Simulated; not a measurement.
**Field-gradient calculation of ScB12**

The run: field-gradient calculation of ScB12 (Fm-3m, 13 atoms in the cell). Method and program: DFT, PBE, plane waves, PAW, no spin polarisation.

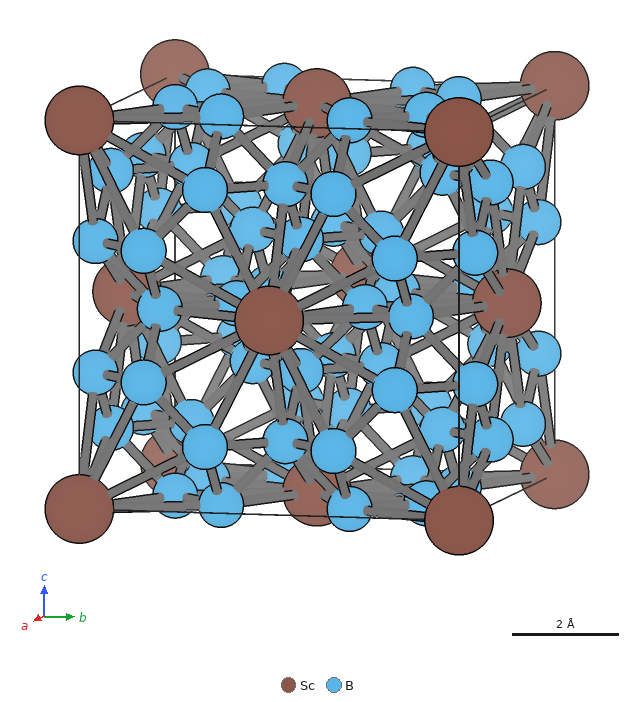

The input geometry (ball-and-stick view of the cell 4 times as large as that of the calculation, set on its symmetry axes, seen slightly off an axis).

Key numbers

```tsv
quantity	value
outcome	converged
space group (tolerance 0.01 Å)	Fm-3m (225)
electrons treated	47
free energy	−4009.5048 eV
Fermi energy	10.264 eV
pressure	0.68 GPa
field gradient V_zz (10²¹ V/m²)	Sc 0.0000, B 1.33, B 1.33, B 1.33, B 1.33, B 1.33, B 1.33, B 1.33 (the first 8 of 13 sites)
largest force (length of the vector), held atoms and coordinates included	0.002 eV/Å
hardware	1 thread of Intel Xeon (Granite Rapids), 64 GiB of memory available, shared host
wall time	5.1 s
peak memory	0.4 GiB
```

Settings chosen away from the usual ones: basis.xc_grid = 1.

The input
```yaml
crystal:
  lattice:
    - [0.0, 3.701, 3.701]
    - [3.701, 0.0, 3.701]
    - [3.701, 3.701, 0.0]
  atoms:
    - { symbol: Sc, position: [0.0, 0.0, 0.0] }
    - { symbol: B, position: [0.838583519, 0.5, 0.5] }
    - { symbol: B, position: [0.838583519, 0.5, 0.161416481] }
    - { symbol: B, position: [0.5, 0.838583519, 0.161416481] }
    - { symbol: B, position: [0.5, 0.838583519, 0.5] }
    - { symbol: B, position: [0.161416481, 0.5, 0.5] }
    - { symbol: B, position: [0.5, 0.161416481, 0.5] }
    - { symbol: B, position: [0.5, 0.161416481, 0.838583519] }
    - { symbol: B, position: [0.161416481, 0.5, 0.838583519] }
    - { symbol: B, position: [0.161416481, 0.838583519, 0.5] }
    - { symbol: B, position: [0.5, 0.5, 0.838583519] }
    - { symbol: B, position: [0.5, 0.5, 0.161416481] }
    - { symbol: B, position: [0.838583519, 0.161416481, 0.5] }
kpoints:
  mp_grid: { grid: [7, 7, 7] }
scf:
  occupations: { method: fermi_dirac, width: 0.05 }
hamiltonian:
  xc: pbe
  pseudopotentials: { kind: paw, frozen_core: stored }
output:
  forces: true
  stress: true
  populations: true
  efg: { quadrupole_moments_barn: { Sc: -0.22, B: 0.04059 } }
basis:
  xc_grid: 1
```

Run as:
```bash
dft run input.yaml --threads 1 --pin off --max-ram 3072MiB --backend cpu --events-out ev --progress --plain --runs-dir out
```

Log
```
Engine: dft, x86_64-unknown-linux-gnu
Pseudopotentials: kind: paw
Pseudopotential: Sc, paw, valence charge 11, recommended cutoff 420 eV (normal), Sc.paw
Pseudopotential: B, paw, valence charge 3, recommended cutoff 420 eV (normal), B.paw
Functional definition: PBE
  parameter kappa = 0.804
  parameter beta = 0.06672455060314922
  exchange = pbe_x(kappa = kappa, mu = beta*pi^2/3)
  correlation = pbe_c(beta = beta)
Crystal: 13 atoms, lattice volume = 101.388 Å³
Basis set: ecut = 420 eV, 1989 PW (Γ)
Bands: 37, of which v1, the nominal top of the filled ones, is band 24 counted from 1 (23 counted from 0)
Symmetry: 48 space group operations
Space group: Fm-3m (ITA 225), of the structure as read, at distance tolerance 4.7e-5 Å
k-points: 20 of 343
Non-local potential: Sc, projectors of the file, l = 0: 3, l = 1: 2, l = 2: 3, l = 3: 1
Non-local potential: B, projectors of the file, l = 0: 2, l = 1: 2, l = 2: 1
PAW form: soft (Blöchl's): semilocal exchange-correlation on the pseudo side does not see the compensation charge
PAW one-centre angular grid: Sc, 590 points (default); XC on 64 Gauss nodes
PAW one-centre angular grid: B, 110 points (default); XC on 64 Gauss nodes
Initial density: superposition of atomic densities (neutral atoms: chi_scale 0, normalization atom), corrected by the library's trained network
Initial wavefunctions: pseudopotential atomic-orbital guess
Functional: x = pbe(κ = 0.804, μ = 0.2195149727645171), c = pbe(β = 0.06672455060314922)
SCF iter   1: F=—  HF=-4009.504152 eV  |F-HF|=—  |Δ(HF+E_count)|=         —  Δρ=1.77e-3  dr2=2.84e-3  ethr=1.77e-3  ⟨swp⟩=5.9  Hψ=3308  notcnv=0  defer=30
preconditioner: auto → Kerker (q_TF=auto, 2.400 Å⁻¹)  [metal: Δε(μ)=0.140 eV  Ē_g=10.282 eV  σ=0.050 eV  W_gap=0.47  n_scr=14 (ndim 8)  ℏωp=23.0 eV  f_vac=0.000  D(μ)=2.74/eV (n_scr^D=14)]
SCF iter   2: F=—  HF=-4009.504561 eV  |F-HF|=—  |Δ(HF+E_count)|=   4.09e-4  Δρ=1.02e-3  dr2=9.81e-4  ethr=6.04e-6  ⟨swp⟩=2.1  Hψ=1188  notcnv=0  defer=63
SCF iter   3: F=—  HF=-4009.504760 eV  |F-HF|=—  |Δ(HF+E_count)|=   2.00e-4  Δρ=1.45e-4  dr2=1.97e-5  ethr=2.09e-6  ⟨swp⟩=2.0  Hψ=943  notcnv=0  defer=63
SCF iter   4: F=—  HF=-4009.504763 eV  |F-HF|=—  |Δ(HF+E_count)|=   2.91e-6  Δρ=5.07e-5  dr2=1.78e-6  ethr=4.20e-8  ⟨swp⟩=2.2  Hψ=1010  notcnv=0  defer=63
SCF iter   5: F=—  HF=-4009.504764 eV  |F-HF|=—  |Δ(HF+E_count)|=   7.20e-7  Δρ=7.98e-6  dr2=1.18e-7  ethr=3.79e-9  ⟨swp⟩=2.4  Hψ=857  notcnv=0  defer=63
SCF iter   6: F=-4009.504764 eV  HF=-4009.504764 eV  |F-HF|=1.18e-9  |Δ(HF+E_count)|=   1.09e-9  Δρ=2.17e-6  dr2=3.59e-9  ethr=2.13e-10  ⟨swp⟩=9.9  Hψ=3025  notcnv=0
SCF 1 converged in 6 iterations: F = -4009.504764 eV  dr2 = 3.59e-9
  greatest PAW one-centre occupation: 0.998 electrons in one spin orbital (limit 2), on the Sc atom at site 0 (counted from 0), in its partial waves of l = 0
```

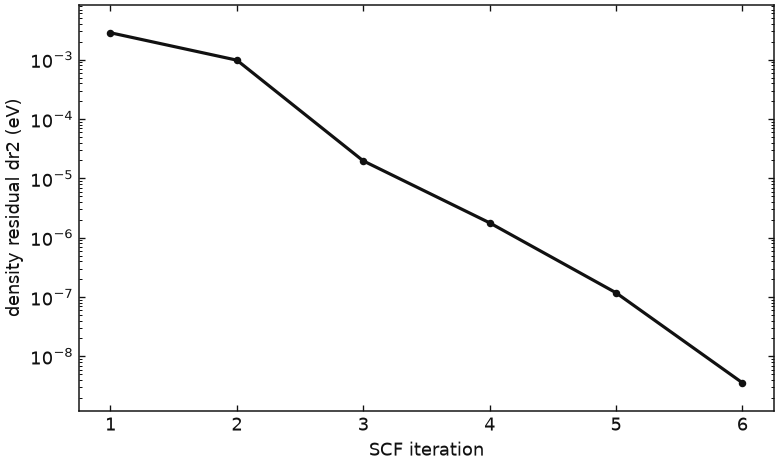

Convergence of the self-consistent field: density residual dr2 against the SCF iteration. The residual falls at every step.

```
SCF converged after 6 iterations
Free energy (F): -4009.504764 eV
Harris-Foulkes:  -4009.504764 eV  (|F-HF|=1.18e-9)
Internal energy: -4009.484042 eV  (E = F + TS)
E sigma→0 (E₀):  -4009.494403 eV
Entropy (-TS):   -0.020721 eV (-1.594 meV/atom)
Fermi energy:    10.264029 eV
--- Per-component energies (eV) ---
  E_band       = -20.025785
  E_kinetic    = 857.163941
  E_local      = -1021.466696  (includes V_loc(G=0)·N_el)
  E_nonlocal   = 220.298962
  E_hartree    = 332.532274
  E_xc         = -495.102013
  E_vxc        = -593.618490  (∫ρ·V_xc dr)
  E_paw        = -1898.396310  (= ΣΔE_a)
  E_vpaw       = -147.467559  (= ΣTr[D̂ρ^β])
  E_aug_tail   = -0.000027  (compensation charges beyond the density's cutoff)
  E_ewald      = -2004.514174
  E_smearing   = -0.020721  (= −TS)
  E_closure    = 0.000000  (closes the sum)
  Σ components = -4009.504764   (vs F -4009.504764, Δ=0.00e0)
--- Forces (eV/Å), atoms counted from 1 ---
  atom   1  Sc     0.00000000    -0.00000000    -0.00000000
  atom   2  B      0.00000000    -0.00173639    -0.00173639
  atom   3  B      0.00173639     0.00000000    -0.00173639
  atom   4  B     -0.00000000     0.00173639    -0.00173639
  atom   5  B     -0.00173639    -0.00000000    -0.00173639
  atom   6  B     -0.00000000     0.00173639     0.00173639
  atom   7  B      0.00173639     0.00000000     0.00173639
  atom   8  B      0.00000000    -0.00173639     0.00173639
  atom   9  B     -0.00173639    -0.00000000     0.00173639
  atom  10  B     -0.00173639     0.00173639     0.00000000
  atom  11  B     -0.00173639    -0.00173639     0.00000000
  atom  12  B      0.00173639     0.00173639    -0.00000000
  atom  13  B      0.00173639    -0.00173639    -0.00000000
  max |Σ_I F_I| component: 2.34e-17 eV/Å
--- Stress (GPa, compression-positive) ---
        0.675874      -0.000000       0.000000
       -0.000000       0.675874       0.000000
        0.000000      -0.000000       0.675874
  P = ⅓ Tr σ = 0.6759 GPa (6.759 kbar)
--- PAW observables at the nuclei: V_zz in 10²¹ V/m², potentials from the cell's mean, atoms counted from 1 ---
  atom   1  Sc V_zz =    +0.000000   η = 0.0000   by run symmetry: forbidden   C_q = -0.0000 MHz
            electrostatic potential = -2368.829211 V   contact ρ = none
  atom   2  B  V_zz =    +1.333528   η = 0.8774   by run symmetry: allowed   C_q = +1.3088 MHz
            electrostatic potential = -327.130772 V   contact ρ = none
  atom   3  B  V_zz =    +1.333528   η = 0.8774   by run symmetry: allowed   C_q = +1.3088 MHz
            electrostatic potential = -327.130772 V   contact ρ = none
  atom   4  B  V_zz =    +1.333528   η = 0.8774   by run symmetry: allowed   C_q = +1.3088 MHz
            electrostatic potential = -327.130772 V   contact ρ = none
  atom   5  B  V_zz =    +1.333528   η = 0.8774   by run symmetry: allowed   C_q = +1.3088 MHz
            electrostatic potential = -327.130772 V   contact ρ = none
  atom   6  B  V_zz =    +1.333528   η = 0.8774   by run symmetry: allowed   C_q = +1.3088 MHz
            electrostatic potential = -327.130772 V   contact ρ = none
  atom   7  B  V_zz =    +1.333528   η = 0.8774   by run symmetry: allowed   C_q = +1.3088 MHz
            electrostatic potential = -327.130772 V   contact ρ = none
  atom   8  B  V_zz =    +1.333528   η = 0.8774   by run symmetry: allowed   C_q = +1.3088 MHz
            electrostatic potential = -327.130772 V   contact ρ = none
  atom   9  B  V_zz =    +1.333528   η = 0.8774   by run symmetry: allowed   C_q = +1.3088 MHz
            electrostatic potential = -327.130772 V   contact ρ = none
  atom  10  B  V_zz =    +1.333528   η = 0.8774   by run symmetry: allowed   C_q = +1.3088 MHz
            electrostatic potential = -327.130772 V   contact ρ = none
  atom  11  B  V_zz =    +1.333528   η = 0.8774   by run symmetry: allowed   C_q = +1.3088 MHz
            electrostatic potential = -327.130772 V   contact ρ = none
  atom  12  B  V_zz =    +1.333528   η = 0.8774   by run symmetry: allowed   C_q = +1.3088 MHz
            electrostatic potential = -327.130772 V   contact ρ = none
  atom  13  B  V_zz =    +1.333528   η = 0.8774   by run symmetry: allowed   C_q = +1.3088 MHz
            electrostatic potential = -327.130772 V   contact ρ = none
--- Band table (eV; the first three rows and the last of 20) ---
  k-point 0: bands = ["-39.4476", "-18.0819", "-18.0819", "-18.0819", "-4.7736", "0.4474", "0.4474", "0.4474", "1.9687", "1.9687", "1.9687", "2.4154", "3.2659", "3.4955", "3.4955", "5.7459", "5.7459", "5.7459", "8.9973", "8.9973", "8.9973", "9.6203", "9.6203", "13.3075", "13.3075", "13.3075", "13.5293", "13.5293", "13.5293", "13.6356", "13.6356", "14.9881", "15.8072", "15.8072", "15.8072", "16.2664", "16.2664"]
  k-point 1: bands = ["-39.4476", "-18.0827", "-18.0820", "-18.0820", "-4.6664", "-0.2368", "0.3250", "0.3250", "1.7775", "2.1583", "2.1583", "2.9922", "3.4444", "3.4444", "3.8594", "5.6431", "6.1201", "6.1201", "8.5677", "8.5677", "8.7307", "9.4027", "9.4027", "12.9077", "12.9077", "13.2211", "13.4888", "13.5126", "13.5126", "14.2467", "14.2467", "15.3126", "15.3126", "15.4144", "15.8579", "16.4593", "16.8196"]
  k-point 2: bands = ["-39.4475", "-18.0844", "-18.0823", "-18.0823", "-4.3709", "-1.2654", "0.1205", "0.1205", "1.4825", "2.3523", "2.3523", "3.7187", "3.7187", "3.9054", "4.7850", "5.7638", "6.8332", "6.8332", "7.4568", "7.4568", "7.9568", "9.3624", "9.3624", "12.4470", "12.4470", "13.0932", "13.2732", "13.2732", "13.4037", "13.9531", "13.9531", "15.5072", "15.5072", "15.9653", "16.3260", "16.6369", "17.0796"]
  k-point 19: bands = ["-39.4475", "-18.0848", "-18.0845", "-18.0832", "-3.7037", "-1.5655", "-1.4615", "-0.6571", "1.8557", "2.8051", "2.9707", "3.5492", "4.3814", "5.2230", "6.0765", "6.3809", "6.5651", "7.2632", "7.5005", "7.8456", "8.1048", "8.1591", "8.4994", "9.3010", "10.9586", "11.8832", "12.6508", "13.7214", "13.8859", "14.4318", "14.7885", "15.0191", "15.6220", "15.8239", "16.7155", "16.8370", "17.3958"]
--- Löwdin populations: 13 sites ---
  site symbol       q [e]
     0     Sc      9.8408
     1      B      3.0811
     2      B      3.0811
     3      B      3.0811
     4      B      3.0811
     5      B      3.0811
     6      B      3.0811
     7      B      3.0811
     8      B      3.0811
     9      B      3.0811
    10      B      3.0811
    11      B      3.0811
    12      B      3.0811
  spilling = 0.003955 (of n_electrons = 47.000000)
```

File populations.tsv
```
# site	symbol	l	j	q
# orbitals = lowdin
# n_electrons = 47.000000
# spilling = 0.003955
0	Sc	0_3S	-	1.949862
0	Sc	0_4S	-	0.199921
0	Sc	1_3P	-	5.990387
0	Sc	2_3D	-	1.700644
1	B	0_2S	-	0.651523
1	B	1_2P	-	2.429586
2	B	0_2S	-	0.651523
2	B	1_2P	-	2.429586
3	B	0_2S	-	0.651523
3	B	1_2P	-	2.429586
4	B	0_2S	-	0.651523
4	B	1_2P	-	2.429586
5	B	0_2S	-	0.651523
5	B	1_2P	-	2.429586
6	B	0_2S	-	0.651523
6	B	1_2P	-	2.429586
7	B	0_2S	-	0.651523
7	B	1_2P	-	2.429586
8	B	0_2S	-	0.651523
8	B	1_2P	-	2.429586
9	B	0_2S	-	0.651523
9	B	1_2P	-	2.429586
10	B	0_2S	-	0.651523
10	B	1_2P	-	2.429586
11	B	0_2S	-	0.651523
11	B	1_2P	-	2.429586
12	B	0_2S	-	0.651523
12	B	1_2P	-	2.429586
```
